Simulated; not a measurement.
# LiAs (triplet): from Hartree-Fock to the top rungs at distance As1–Li2 = 3.394 Å, cc-pVDZ

Aim: climb from Hartree-Fock through coupled cluster and multireference methods for LiAs (triplet) at one geometry and basis, and see what each rung misses.

Program: an electronic-structure code, Gaussian basis. Level of theory: cc-pVDZ, core rule «outside noble gas», up to 15 orbitals frozen. These are calculated values, not measurements.

The runs, in order: UHF; CCSD(T) on ROHF; CCSD(T) on UHF; BCCD(T) on ROHF; CISD; CCSDT(Q) on ROHF; CCSDT(Q) on UHF; CASSCF and MRCISD+Q, 4 electrons in 4 orbitals; CASSCF and NEVPT2, 4 electrons in 4 orbitals; Full CI.

70 further runs of the same task are left out: 47 for a known fault of the program, 1 for a mislabelled method, 18 that didn't finish, 4 set aside as unsound or not needed.

### Step 1. The geometry

The geometry derives from a PBE0/def2-TZVP stationary point (not a proven minimum). One bond is set to the value named and the two fragments are kept rigid. No spin-orbit coupling is included. The filled d shell of As may be among the frozen orbitals whatever the setting's name suggests; the logs give the count.

2 atoms, charge 0, spin multiplicity 3.

Atoms are counted from 1 here; the program's logs count them from 0.

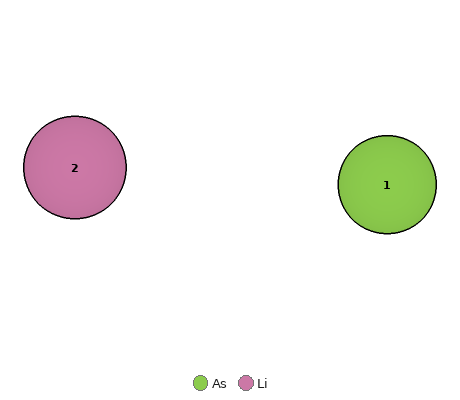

The structure; arsenic green, lithium pink; atoms are numbered from 1 in the order of the file.

In the tables R marks a restricted open-shell determinant and U an unrestricted one; 'pair' is the active space of 4 electrons in 4 orbitals; energies count from the table's Hartree-Fock row.

### Step 2. UHF

in.yaml

```yaml
crystal:
  periodic: [false, false, false]
  atoms:
    - {symbol: As, position_ang: [0.000000, 0.000000, 0.000000]}
    - {symbol: Li, position_ang: [0.000000, 0.000000, 3.394000]}
basis:
  gaussian: {orbitals: cc-pVDZ}
magnetization: {spin_polarized: true, initial_magnetization: 2}
hamiltonian: {xc: hf}
output: {orbitals: {seedname: orbitals}}
```

Launch:

```sh
$ dft run in.yaml --threads 1 --pin off --events-out ev --progress --plain --max-ram 2393MiB
```

The log of the run:

```text
Functional definition: HF
  name "HF"
  cite "Fock, Z. Phys. 61, 126 (1930) doi:10.1007/BF01340294"
  parent pbe
  exchange = exact_x
  correlation = 0
459 factors; integrals over basis functions are off by at most 5.1e-4 eV
mean field evaluation 1: about -60996.4314 eV, gradient 5.2e0 eV
mean field evaluation 2: about -60996.4334 eV, gradient 5.2e0 eV
mean field evaluation 4: about -60996.8736 eV, gradient 1.0e0 eV
mean field evaluation 8: about -60997.1131 eV, gradient 5.6e-1 eV
mean field evaluation 16: about -60997.1237 eV, gradient 5.7e-1 eV
mean field evaluation 32: about -60995.6049 eV, gradient 4.0e0 eV
mean field evaluation 64: about -60995.5934 eV, gradient 3.4e-1 eV
mean field evaluation 96: about -60995.9247 eV, gradient 1.2e-1 eV
mean field evaluation 128: about -60997.1372 eV, gradient 3.5e-1 eV
mean field -60997.15369922 eV, -2241.6040530904 hartree, gradient 2.4e-5 eV, S^2 2.743783; 3 other end points of the search recorded, 0 dependent functions left out
reference -60997.15369922 eV, -2241.6040530904 hartree; 19, 17 occupied and 22, 24 virtual orbitals, 459 factors
Total energy: -60997.15369922 eV, -2241.6040530904 hartree
```

Run time: 1.9 s. Hardware: 1 thread of Arm Neoverse V1, shared host.

From the report: ⟨S²⟩ of the determinant 2.744 (pure triplet: 2.00). The determinant is far from a pure spin state, so its energy mixes those of several spin states (harmless only where they are near-degenerate, as at dissociation).

### Step 3. CCSD(T) on ROHF

in.yaml

```yaml
crystal:
  periodic: [false, false, false]
  atoms:
    - {symbol: As, position_ang: [0.000000, 0.000000, 0.000000]}
    - {symbol: Li, position_ang: [0.000000, 0.000000, 3.394000]}
basis:
  gaussian: {orbitals: cc-pVDZ}
magnetization: {spin_polarized: false, initial_magnetization: 2}
correlation: {method: ccsd_t, electrons: outside_noble_gas}
```

Same command.

The log of the run (excerpt; [...] marks lines left out):

```text
Functional definition: HF
  name "HF"
  cite "Fock, Z. Phys. 61, 126 (1930) doi:10.1007/BF01340294"
  parent pbe
[...]
459 factors; integrals over basis functions are off by at most 5.1e-4 eV
[...]
mean field -60996.57003948 eV, -2241.5826039906 hartree, gradient 4.8e-6 eV, S^2 2.000000; 11 other end points of the search recorded, 0 dependent functions left out
[...]
determinant -60996.57003948 eV, -2241.5826039906 hartree, with singles and doubles -60999.34221047 eV, -2241.6844793956 hartree
determinant -60995.65747349 eV, -2241.5490678093 hartree, with singles and doubles -60998.20791070 eV, -2241.6427946478 hartree
determinant -60994.66010423 eV, -2241.5124151648 hartree, with singles and doubles -60997.06178554 eV, -2241.6006753253 hartree
determinant -60994.38198064 eV, -2241.5021943113 hartree, with singles and doubles -60996.82105321 eV, -2241.5918285751 hartree
[...]
determinant -60996.24443583 eV, -2241.5706382773 hartree, with singles and doubles -60999.35661540 eV, -2241.6850087672 hartree
determinant -60996.24443583 eV, -2241.5706382773 hartree, with singles and doubles -60999.35623619 eV, -2241.6849948315 hartree
determinant -60996.57003948 eV, -2241.5826039906 hartree, with singles and doubles -60999.34870884 eV, -2241.6847182061 hartree
unrestricted determinant -60997.15369922 eV, -2241.6040530904 hartree, S^2 2.7438
15 core orbitals not correlated: weight in the atoms' cores, before any rotation towards them, 1.000 or more for the frozen orbitals, at most 0.000 for the correlated occupied ones
reference -60996.57003948 eV, -2241.5826039906 hartree; 4, 2 occupied and 22, 24 virtual orbitals, 459 factors
second order -2.10953719 eV of doubles, -0.07508701 eV of singles
cycle   1  -2.77866803 eV  change    1.3e-6 eV  update   2.0e-6
perturbative correction -0.09711206 eV, -0.0035688025 hartree
Total energy: -60999.44581957 eV, -2241.6882869599 hartree
```

It took 4.4 s on 1 thread of Arm Neoverse V1, shared host.

From the report: correlation -2.8758 eV; T1 0.087; largest double amplitude 0.09.

### Step 4. CCSD(T) on UHF

Edit in.yaml of step 3 so:

```diff
@@ -7,3 +7,3 @@
   gaussian: {orbitals: cc-pVDZ}
-magnetization: {spin_polarized: false, initial_magnetization: 2}
+magnetization: {spin_polarized: true, initial_magnetization: 2}
 correlation: {method: ccsd_t, electrons: outside_noble_gas}
```

The command is unchanged.

The log of the run (excerpt; [...] marks lines left out):

```text
Functional definition: HF
  name "HF"
  cite "Fock, Z. Phys. 61, 126 (1930) doi:10.1007/BF01340294"
  parent pbe
[...]
459 factors; integrals over basis functions are off by at most 5.1e-4 eV
[...]
mean field -60997.15369922 eV, -2241.6040530905 hartree, gradient 2.4e-6 eV, S^2 2.743783; 17 other end points of the search recorded, 0 dependent functions left out
determinant -60997.15369922 eV, -2241.6040530905 hartree, with singles and doubles -60999.37459253 eV, -2241.6856694143 hartree
determinant -60995.92572656 eV, -2241.5589259276 hartree, with singles and doubles -60997.98991551 eV, -2241.6347834725 hartree
determinant -60995.74452157 eV, -2241.5522667671 hartree, with singles and doubles -60998.21362427 eV, -2241.6430046176 hartree
determinant -60995.74334057 eV, -2241.5522233662 hartree, with singles and doubles -60998.12814914 eV, -2241.6398634647 hartree
determinant -60994.75217741 eV, -2241.5157987919 hartree, with singles and doubles -60997.06884329 eV, -2241.6009346927 hartree
determinant -60994.47363046 eV, -2241.5055623804 hartree, with singles and doubles -60996.82836121 eV, -2241.5920971391 hartree
determinant -60994.30667057 eV, -2241.4994267175 hartree, with singles and doubles -60996.35965042 eV, -2241.5748723355 hartree
determinant -60993.89033572 eV, -2241.4841266938 hartree, with singles and doubles -60996.09493208 eV, -2241.5651441157 hartree
15 core orbitals not correlated: weight in the atoms' cores, before any rotation towards them, 1.000 or more for the frozen orbitals, at most 0.000 for the correlated occupied ones
reference -60997.15369922 eV, -2241.6040530905 hartree; 4, 2 occupied and 22, 24 virtual orbitals, 459 factors
second order -1.68083273 eV of doubles, -0.00000000 eV of singles
cycle   1  -2.22416281 eV  change   -2.0e-2 eV  update   1.5e-2
[...]
cycle  13  -2.24132048 eV  change   -2.2e-6 eV  update   6.1e-6
perturbative correction -0.05335927 eV, -0.0019609171 hartree
Total energy: -60999.44837897 eV, -2241.6883810159 hartree
```

It took 8 s on 1 thread of Arm Neoverse V1, shared host.

From the report: ⟨S²⟩ of the determinant 2.744 (pure triplet: 2.00); correlation -2.2947 eV; T1 0.093; largest double amplitude 0.08. The determinant is far from a pure spin state, so its energy mixes those of several spin states (harmless only where they are near-degenerate, as at dissociation).

### Step 5. BCCD(T) on ROHF

in.yaml

```yaml
crystal:
  periodic: [false, false, false]
  atoms:
    - {symbol: As, position_ang: [0.000000, 0.000000, 0.000000]}
    - {symbol: Li, position_ang: [0.000000, 0.000000, 3.394000]}
basis:
  gaussian: {orbitals: cc-pVDZ}
magnetization: {spin_polarized: false, initial_magnetization: 2}
correlation: {method: bccd_t, electrons: outside_noble_gas}
```

Same command.

The log of the run (excerpt; [...] marks lines left out):

```text
Functional definition: HF
  name "HF"
  cite "Fock, Z. Phys. 61, 126 (1930) doi:10.1007/BF01340294"
  parent pbe
[...]
459 factors; integrals over basis functions are off by at most 5.1e-4 eV
[...]
mean field -60996.57003948 eV, -2241.5826039906 hartree, gradient 4.8e-6 eV, S^2 2.000000; 11 other end points of the search recorded, 0 dependent functions left out
[...]
determinant -60996.57003948 eV, -2241.5826039906 hartree, with singles and doubles -60999.34221047 eV, -2241.6844793956 hartree
determinant -60995.65747349 eV, -2241.5490678093 hartree, with singles and doubles -60998.20791070 eV, -2241.6427946478 hartree
determinant -60994.66010423 eV, -2241.5124151648 hartree, with singles and doubles -60997.06178554 eV, -2241.6006753253 hartree
determinant -60994.38198064 eV, -2241.5021943113 hartree, with singles and doubles -60996.82105321 eV, -2241.5918285751 hartree
[...]
determinant -60996.24443583 eV, -2241.5706382773 hartree, with singles and doubles -60999.35661540 eV, -2241.6850087672 hartree
determinant -60996.24443583 eV, -2241.5706382773 hartree, with singles and doubles -60999.35623619 eV, -2241.6849948315 hartree
determinant -60996.57003948 eV, -2241.5826039906 hartree, with singles and doubles -60999.34870884 eV, -2241.6847182061 hartree
unrestricted determinant -60997.15369922 eV, -2241.6040530904 hartree, S^2 2.7438
15 core orbitals not correlated: weight in the atoms' cores, before any rotation towards them, 1.000 or more for the frozen orbitals, at most 0.000 for the correlated occupied ones
reference -60996.57003948 eV, -2241.5826039906 hartree; 4, 2 occupied and 22, 24 virtual orbitals, 459 factors
second order -2.10953719 eV of doubles, -0.07508701 eV of singles
cycle   1  -2.80889389 eV  change   -3.0e-2 eV  update   3.1e-2
[...]
cycle  16  -2.80545196 eV  change   -1.1e-6 eV  update   5.2e-6
perturbative correction -0.07096382 eV, -0.0026078723 hartree
Total energy: -60999.44645525 eV, -2241.6883103206 hartree
```

Run time: 4.4 s. Hardware: 1 thread of Arm Neoverse V1, shared host.

From the report: correlation -2.8764 eV; largest double amplitude 0.08.

### Step 6. CISD

Edit in.yaml of step 5 so:

```diff
@@ -8,2 +8,2 @@
 magnetization: {spin_polarized: false, initial_magnetization: 2}
-correlation: {method: bccd_t, electrons: outside_noble_gas}
+correlation: {active_space: {ras: {orbitals: [2, 2, 22], electrons: 6, max_holes: 2, max_particles: 2}, fixed_orbitals: true}}
```

Same command.

The log of the run:

```text
Functional definition: HF
  name "HF"
  cite "Fock, Z. Phys. 61, 126 (1930) doi:10.1007/BF01340294"
  parent pbe
  exchange = exact_x
  correlation = 0
459 factors; integrals over basis functions are off by at most 5.1e-4 eV
mean field evaluation 1: about -60996.2845 eV, gradient 5.7e0 eV
mean field evaluation 2: about -60996.2863 eV, gradient 5.7e0 eV
mean field evaluation 4: about -60996.5536 eV, gradient 1.0e0 eV
mean field evaluation 8: about -60996.5700 eV, gradient 8.4e-4 eV
mean field evaluation 16: about -60995.6575 eV, gradient 5.2e-5 eV
mean field evaluation 32: about -60995.6577 eV, gradient 1.6e-2 eV
mean field -60996.57003948 eV, -2241.5826039906 hartree, gradient 4.8e-6 eV, S^2 2.000000; 7 other end points of the search recorded, 0 dependent functions left out
reference -60996.57003948 eV, -2241.5826039906 hartree; 19, 17 occupied and 22, 24 virtual orbitals, 459 factors
state -60999.22026937 eV, -2241.6799981428 hartree
Total energy: -60999.22026937 eV, -2241.6799981428 hartree
```

Run time: 1.4 s. Hardware: 1 thread of Arm Neoverse V1, shared host.

From the report: 5,020 determinants.

[end of part 1 of 2]
